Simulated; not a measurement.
## Run report: TaN, geometry relaxation (part 1 of 2)

TaN (P-62m, 12 atoms in the cell), computed with DFT r2SCAN, scalar-relativistic, plane waves, PAW, no spin polarisation.

The structure derives from an entry of the Crystallography Open Database. It belongs to a series of runs on one base structure; here: 0 of 6 N sites taken by P, cell and atoms relaxed. Figures and captions count atoms from 1; the log counts them from 0 in places.

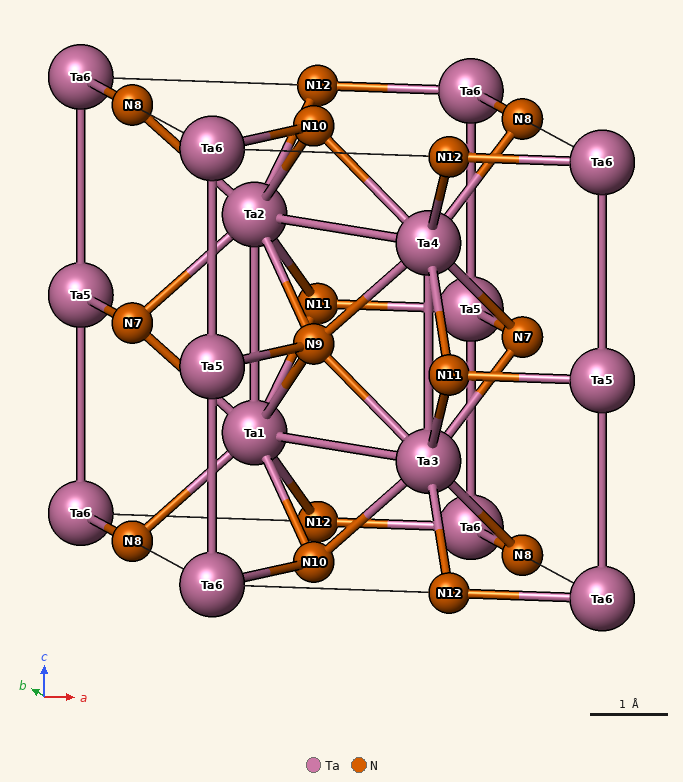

**Figure 1.** The starting structure (ball-and-stick view of the cell of the calculation, seen slightly off an axis; atoms are numbered from 1 in the order of the input).

## Input file
```yaml
crystal:
  lattice:
    - [2.5998149125, -4.5030115188, 0.0]
    - [-5.199629825, 0.0, 0.0]
    - [0.0, 0.0, -5.8207185479]
  atoms:
    - { symbol: Ta, position: [0.3333333333, 0.6666666667, 0.25] }
    - { symbol: Ta, position: [0.3333333333, 0.6666666667, 0.75] }
    - { symbol: Ta, position: [0.6666666667, 0.3333333333, 0.25] }
    - { symbol: Ta, position: [0.6666666667, 0.3333333333, 0.75] }
    - { symbol: Ta, position: [1.0, 0.0, 0.5] }
    - { symbol: Ta, position: [1.0, 0.0, 0.0] }
    - { symbol: "N", position: [1.0, 0.6075936355, 0.5] }
    - { symbol: "N", position: [1.0, 0.6075936355, 0.0] }
    - { symbol: "N", position: [0.3924063645, 0.3924063645, 0.5] }
    - { symbol: "N", position: [0.3924063645, 0.3924063645, 0.0] }
    - { symbol: "N", position: [0.6075936355, 0.0, 0.5] }
    - { symbol: "N", position: [0.6075936355, 0.0, 0.0] }
basis:
  ecutwfc: 500
kpoints:
  mp_grid: { grid: [6, 6, 6] }
hamiltonian:
  xc: r2scan
scf:
  occupations: { method: gaussian, width: 0.1 }
output:
  forces: true
  stress: true
  eigenvalues: true
relax:
  adjacent_minimum: "off"
  f_tol: 0.015
  max_steps: 60
  cell: { stress_tol: 0.15 }
```

Launched with:
```bash
dft run input.yaml --threads 2 --pin off --max-ram 5120MiB --backend cpu --events-out ev --progress --plain --runs-dir out
```

## The program's output
```
Engine: dft, x86_64-unknown-linux-gnu
Pseudopotentials: kind: paw
Pseudopotential: Ta, paw, valence charge 13, recommended cutoff 500 eV (meta_gga), Ta.paw
Pseudopotential: N, paw, valence charge 5, recommended cutoff 500 eV (meta_gga), N.paw
Functional definition: r2SCAN
  parameter k0 = 0.174
  parameter k1 = 0.065
  parameter a1 = 4.9479
  exchange = r2scan_x(k0 = k0, k1 = k1, a1 = a1)
  correlation = r2scan_c
Crystal: 12 atoms, lattice volume = 136.286 Å³
Basis set: ecut = 500 eV, 3489 PW (Γ), exchange–correlation on 160×160×180 points (64 copies of the dense FFT grid, shifted against one another)
Bands: 66, of which v1, the nominal top of the filled ones, is band 54 counted from 1 (53 counted from 0)
Symmetry: 24 space group operations
Space group: P-62m (ITA 189), of the structure as read, at distance tolerance 5.1e-5 Å
k-points: 28 of 216 (time reversal used)
Non-local potential: Ta, projectors of the file, l = 0: 3, l = 1: 2, l = 2: 2, l = 3: 1
Non-local potential: N, projectors of the file, l = 0: 2, l = 1: 2, l = 2: 1
PAW form: soft (Blöchl's): semilocal exchange-correlation on the pseudo side does not see the compensation charge
PAW frozen core: Ta, regenerated for the run's functional (the file was generated under x = pbe(κ = 0.804, μ = 0.2195149727645171), c = pbe(β = 0.06672455060314922))
PAW frozen core: N, regenerated for the run's functional (the file was generated under x = pbe(κ = 0.804, μ = 0.2195149727645171), c = pbe(β = 0.06672455060314922))
PAW one-centre angular grid: Ta, 590 points (default); XC on 160 Gauss nodes
PAW one-centre angular grid: N, 302 points (default); XC on 160 Gauss nodes
Initial density: superposition of atomic densities (neutral atoms: chi_scale 0, normalization atom), corrected by the library's trained network
Initial wavefunctions: pseudopotential atomic-orbital guess
Functional: x = r2scan, c = r2scan; τ floored in thin density (d = 2e-4 eV/Å³)
SCF iter   1: F=—  HF=-61990.605247 eV  |F-HF|=—  |Δ(HF+E_count)|=         —  Δρ=1.22e-2  dr2=1.62e-1  dr2_τ=9.13e-1  ethr=1.77e-3  ⟨swp⟩=6.2  Hψ=7360  notcnv=0
preconditioner: auto → Resta (q_TF=auto, 2.625 Å⁻¹)  ε∞=6.9  [insulator: Δε(μ)=0.211 eV  Ē_g=10.163 eV  σ=0.100 eV  W_gap=0.71  n_scr=40 (ndim 8)  ℏωp=24.6 eV  f_vac=0.000  D(μ)=1.03/eV (n_scr^D=2)  ε∞_Penn≈6.9]
SCF iter   2: F=—  HF=-61991.066991 eV  |F-HF|=—  |Δ(HF+E_count)|=   4.62e-1  Δρ=7.99e-3  dr2=5.09e-2  dr2_τ=4.72e-3  ethr=1.50e-4  ⟨swp⟩=2.0  Hψ=3405  notcnv=0  defer=150
SCF iter   3: F=—  HF=-61991.087669 eV  |F-HF|=—  |Δ(HF+E_count)|=   2.07e-2  Δρ=2.56e-3  dr2=1.19e-2  dr2_τ=2.33e-3  ethr=4.72e-5  ⟨swp⟩=2.0  Hψ=2538  notcnv=0  defer=150
SCF iter   4: F=—  HF=-61991.086610 eV  |F-HF|=—  |Δ(HF+E_count)|=   1.06e-3  Δρ=7.35e-4  dr2=5.30e-4  dr2_τ=1.56e-4  ethr=1.10e-5  ⟨swp⟩=2.0  Hψ=2536  notcnv=0  defer=150
SCF iter   5: F=—  HF=-61991.086937 eV  |F-HF|=—  |Δ(HF+E_count)|=   3.27e-4  Δρ=2.34e-4  dr2=5.51e-5  dr2_τ=1.53e-6  ethr=4.91e-7  ⟨swp⟩=2.0  Hψ=2427  notcnv=0  defer=150
SCF iter   6: F=—  HF=-61991.087034 eV  |F-HF|=—  |Δ(HF+E_count)|=   9.72e-5  Δρ=4.65e-5  dr2=3.38e-6  dr2_τ=3.21e-7  ethr=5.10e-8  ⟨swp⟩=2.0  Hψ=2644  notcnv=0  defer=150
SCF iter   7: F=—  HF=-61991.087034 eV  |F-HF|=—  |Δ(HF+E_count)|=   3.87e-9  Δρ=1.18e-5  dr2=1.44e-7  dr2_τ=1.83e-8  ethr=3.13e-9  ⟨swp⟩=2.0  Hψ=2538  notcnv=0  defer=150
SCF iter   8: F=-61991.087034 eV  HF=-61991.087034 eV  |F-HF|=6.18e-10  |Δ(HF+E_count)|=   5.45e-8  Δρ=1.96e-6  dr2=4.70e-9  dr2_τ=1.34e-9  ethr=9.26e-11  ⟨swp⟩=11.6  Hψ=7802  notcnv=0
SCF 1 converged in 8 iterations: F = -61991.087034 eV  dr2 = 4.70e-9
  greatest PAW one-centre occupation: 0.998 electrons in one spin orbital (limit 2), on the Ta atom at site 5 (counted from 0), in its partial waves of l = 0
relax step   1: F+E_penalty+E_count = -61991.08703421 eV  Δ(F+E_penalty+E_count) = +0.000e0 eV  max|allowed force component| = 9.488e-4 eV/Å  Δτ_max = 0.0000 Å  P = -0.035 GPa  Ω = 136.286 Å³  (8 SCF iters, dr2 threshold 1.00e-7 eV, accepted)
Initial density: handed on by an earlier stage of this run
Initial wavefunctions: those handed on with the density
iter 1 solved again at ethr=1.30e-7 eV; its pass at ethr=3.10e-3 eV (dr2=1.41e-4 eV) is discarded
SCF iter   1: F=—  HF=-61991.086665 eV  |F-HF|=—  |Δ(HF+E_count)|=         —  Δρ=3.16e-4  dr2=1.52e-4  dr2_τ=4.15e-4  ethr=1.30e-7  ⟨swp⟩=3.2  Hψ=8590  notcnv=0
preconditioner: auto → Resta (q_TF=auto, 2.625 Å⁻¹)  ε∞=7.0  [insulator: Δε(μ)=0.194 eV  Ē_g=10.087 eV  σ=0.100 eV  W_gap=0.66  n_scr=40 (ndim 8)  ℏωp=24.6 eV  f_vac=0.000  D(μ)=1.01/eV (n_scr^D=2)  ε∞_Penn≈7.0]
SCF iter   2: F=—  HF=-61991.086823 eV  |F-HF|=—  |Δ(HF+E_count)|=   1.58e-4  Δρ=1.32e-4  dr2=1.87e-5  dr2_τ=3.81e-6  ethr=1.30e-7  ⟨swp⟩=2.0  Hψ=3175  notcnv=0
SCF iter   3: F=—  HF=-61991.086825 eV  |F-HF|=—  |Δ(HF+E_count)|=   2.51e-6  Δρ=6.26e-5  dr2=5.10e-6  dr2_τ=4.53e-7  ethr=1.73e-8  ⟨swp⟩=2.6  Hψ=2598  notcnv=0
SCF iter   4: F=—  HF=-61991.086826 eV  |F-HF|=—  |Δ(HF+E_count)|=   5.06e-7  Δρ=1.42e-5  dr2=2.48e-7  dr2_τ=3.92e-8  ethr=4.72e-9  ⟨swp⟩=2.0  Hψ=2488  notcnv=0
SCF iter   5: F=-61991.086826 eV  HF=-61991.086826 eV  |F-HF|=6.39e-9  |Δ(HF+E_count)|=   6.11e-8  Δρ=5.16e-6  dr2=2.31e-8  dr2_τ=2.90e-9  ethr=1.85e-10  ⟨swp⟩=5.9  Hψ=6842  notcnv=0
SCF 2 converged in 5 iterations: F = -61991.086826 eV  dr2 = 2.31e-8
relax step   2: F+E_penalty+E_count = -61991.08682595 eV  Δ(F+E_penalty+E_count) = +2.083e-4 eV  max|allowed force component| = 1.258e-2 eV/Å  Δτ_max = 0.0011 Å  P = +0.025 GPa  Ω = 136.286 Å³  energy of the carried Pulay correction = +3.243e-6 eV  (5 SCF iters, dr2 threshold 2.00e-7 eV, rejected (line search))
Crystal: 12 atoms, lattice volume = 136.280 Å³
iter 1 solved again at ethr=5.46e-8 eV; its pass at ethr=3.10e-3 eV (dr2=5.90e-5 eV) is discarded
SCF iter   1: F=—  HF=-61991.086984 eV  |F-HF|=—  |Δ(HF+E_count)|=         —  Δρ=2.08e-4  dr2=6.36e-5  dr2_τ=1.97e-4  ethr=5.46e-8  ⟨swp⟩=3.4  Hψ=8746  notcnv=0
preconditioner: auto → Resta (q_TF=auto, 2.625 Å⁻¹)  ε∞=7.0  [insulator: Δε(μ)=0.208 eV  Ē_g=10.087 eV  σ=0.100 eV  W_gap=0.69  n_scr=40 (ndim 8)  ℏωp=24.6 eV  f_vac=0.000  D(μ)=1.03/eV (n_scr^D=2)  ε∞_Penn≈7.0]
SCF iter   2: F=—  HF=-61991.087058 eV  |F-HF|=—  |Δ(HF+E_count)|=   7.46e-5  Δρ=8.73e-5  dr2=7.68e-6  dr2_τ=1.65e-6  ethr=5.46e-8  ⟨swp⟩=2.0  Hψ=3171  notcnv=0
SCF iter   3: F=—  HF=-61991.087119 eV  |F-HF|=—  |Δ(HF+E_count)|=   6.05e-5  Δρ=4.15e-5  dr2=2.09e-6  dr2_τ=1.87e-7  ethr=7.11e-9  ⟨swp⟩=2.4  Hψ=2545  notcnv=0
SCF iter   4: F=—  HF=-61991.087119 eV  |F-HF|=—  |Δ(HF+E_count)|=   2.80e-7  Δρ=9.70e-6  dr2=1.16e-7  dr2_τ=2.36e-8  ethr=1.93e-9  ⟨swp⟩=2.0  Hψ=2490  notcnv=0
SCF iter   5: F=—  HF=-61991.087119 eV  |F-HF|=—  |Δ(HF+E_count)|=   2.30e-8  Δρ=3.55e-6  dr2=1.07e-8  dr2_τ=1.08e-9  ethr=1.07e-10  ⟨swp⟩=2.0  Hψ=2688  notcnv=0
SCF iter   6: F=-61991.087119 eV  HF=-61991.087119 eV  |F-HF|=3.64e-11  |Δ(HF+E_count)|=   7.27e-9  Δρ=9.58e-7  dr2=7.39e-10  dr2_τ=1.43e-10  ethr=1.00e-12  ⟨swp⟩=3.5  Hψ=8487  notcnv=0
SCF 3 converged in 6 iterations: F = -61991.087119 eV  dr2 = 7.39e-10
relax step   3: F+E_penalty+E_count = -61991.08711897 eV  Δ(F+E_penalty+E_count) = -8.476e-5 eV  max|allowed force component| = 3.133e-3 eV/Å  Δτ_max = 0.0003 Å  P = -0.002 GPa  Ω = 136.280 Å³  energy of the carried Pulay correction = +4.104e-6 eV  (6 SCF iters, accepted)
Initial wavefunctions: pseudopotential atomic-orbital guess (no wavefunctions were taken with the density)
iter 1 solved again at ethr=4.15e-8 eV; its pass at ethr=3.10e-3 eV (dr2=4.48e-5 eV) is discarded
SCF iter   1: F=—  HF=-61991.087042 eV  |F-HF|=—  |Δ(HF+E_count)|=         —  Δρ=2.31e-6  dr2=1.11e-9  dr2_τ=4.76e-9  ethr=4.15e-8  ⟨swp⟩=4.0  Hψ=13286  notcnv=0
eigensolver tolerance schedule: the retry pair's looser diagonalisation over-reported the residual by 40213.24 of it (diagonalisation noise at 1.16 of the residual, at the tolerance the schedule requests for it); recorded, not acted on — ethr = c·dr2/N_el stays at c = 1.0e-1
preconditioner: auto → Resta (q_TF=auto, 2.625 Å⁻¹)  ε∞=7.0  [insulator: Δε(μ)=0.210 eV  Ē_g=10.086 eV  σ=0.100 eV  W_gap=0.70  n_scr=40 (ndim 8)  ℏωp=24.6 eV  f_vac=0.000  D(μ)=1.03/eV (n_scr^D=2)  ε∞_Penn≈7.0]
SCF iter   2: F=—  HF=-61991.087114 eV  |F-HF|=—  |Δ(HF+E_count)|=   7.22e-5  Δρ=1.28e-6  dr2=4.26e-10  dr2_τ=2.92e-10  ethr=1.00e-12  ⟨swp⟩=7.0  Hψ=9434  notcnv=0
SCF iter   3: F=-61991.087114 eV  HF=-61991.087114 eV  |F-HF|=1.02e-10  |Δ(HF+E_count)|=  7.28e-10  Δρ=3.70e-7  dr2=2.01e-10  dr2_τ=8.32e-11  ethr=1.00e-12  ⟨swp⟩=2.9  Hψ=6284  notcnv=0
SCF 4 converged in 3 iterations: F = -61991.087114 eV  dr2 = 2.01e-10
relax step   4: F+E_penalty+E_count = -61991.08711432 eV  Δ(F+E_penalty+E_count) = +4.646e-6 eV  max|allowed force component| = 3.129e-3 eV/Å  Δτ_max = 0.0000 Å  P = -0.002 GPa  Ω = 136.280 Å³  stress off target by 1.46e-2 GPa  SCF on the basis re-selected at this cell (its energy is not comparable with the rows above)  (3 SCF iters)
```

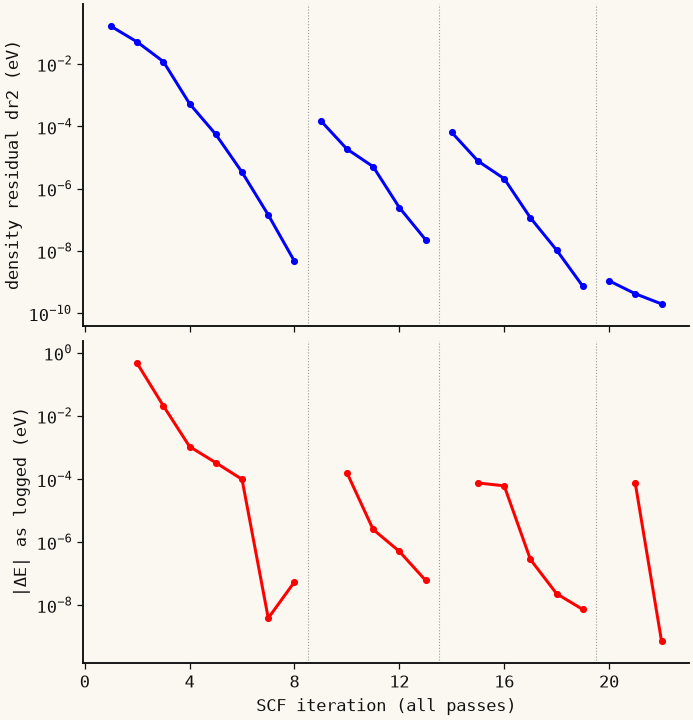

**Figure 2.** Convergence of the self-consistent field: density residual dr2 and size of the energy change against the SCF iteration. The dotted lines part the SCF passes of the relaxation: geometry steps, rejected trials and re-solves on a re-selected basis. The passes take 8, 5, 6 and 3 iterations.

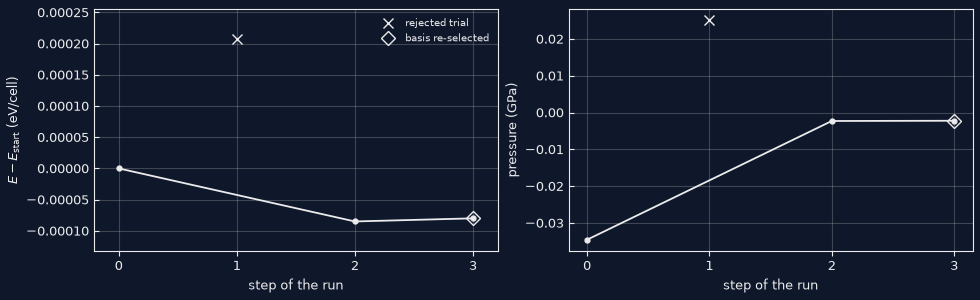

**Figure 3.** Progress of the relaxation, step by step (the first geometry is step 0 here and step 1 in the log). No atom moves by more than 0.005 Å relative to the cell. The space group stays P-62m (No. 189). The energy falls by 0.1 meV per cell of the calculation in 2 geometry steps. Largest force component: 0.00095 eV/Å at the start, 0.0031 eV/Å at the end. The pressure goes from −0.03 to 0.00 GPa. The line search rejected the trial step at point 1 (counted from 0) and went back. A last SCF at the same geometry on a re-selected plane-wave basis shifts the energy by +0.0 meV per cell of the calculation.

```
basis re-selected at this cell: Δ(F+E_penalty+E_count) = +4.646e-6 eV, ΔP = +0.000 GPa vs the last step (what re-selecting the basis moved, of the pressure what is left beyond the Pulay correction that the steps carried, after the strain that the cell walked since its last selection, with what the two solves' SCF thresholds leave and, on support functions, any second-order correction that the steps lacked; it is no measure of the basis error at this ecutwfc). This SCF's stress stands 1.46e-2 GPa from its target on what of the cell is left free (relax.cell.stress_tol is 1.50e-1 GPa) and its largest allowed force component is 3.13e-3 eV/Å (relax.f_tol is 1.50e-2 eV/Å): within both
SCF converged after 3 iterations
Free energy (F): -61991.087114 eV
Harris-Foulkes:  -61991.087114 eV  (|F-HF|=1.02e-10)
Internal energy: -61991.081987 eV  (E = F + TS)
E sigma→0 (E₀):  -61991.084551 eV
Entropy (-TS):   -0.005127 eV (-0.427 meV/atom)
Fermi energy:    19.628494 eV
```

Run time: the r2SCAN cell relaxation behind this (12 atoms in its input) took 3 min of wall time on 2 threads of Intel Xeon at 2.5 GHz (Skylake/Cascade Lake), with a peak memory of 0.79 GiB. The host was shared, so the time is rough. The program was a development build.
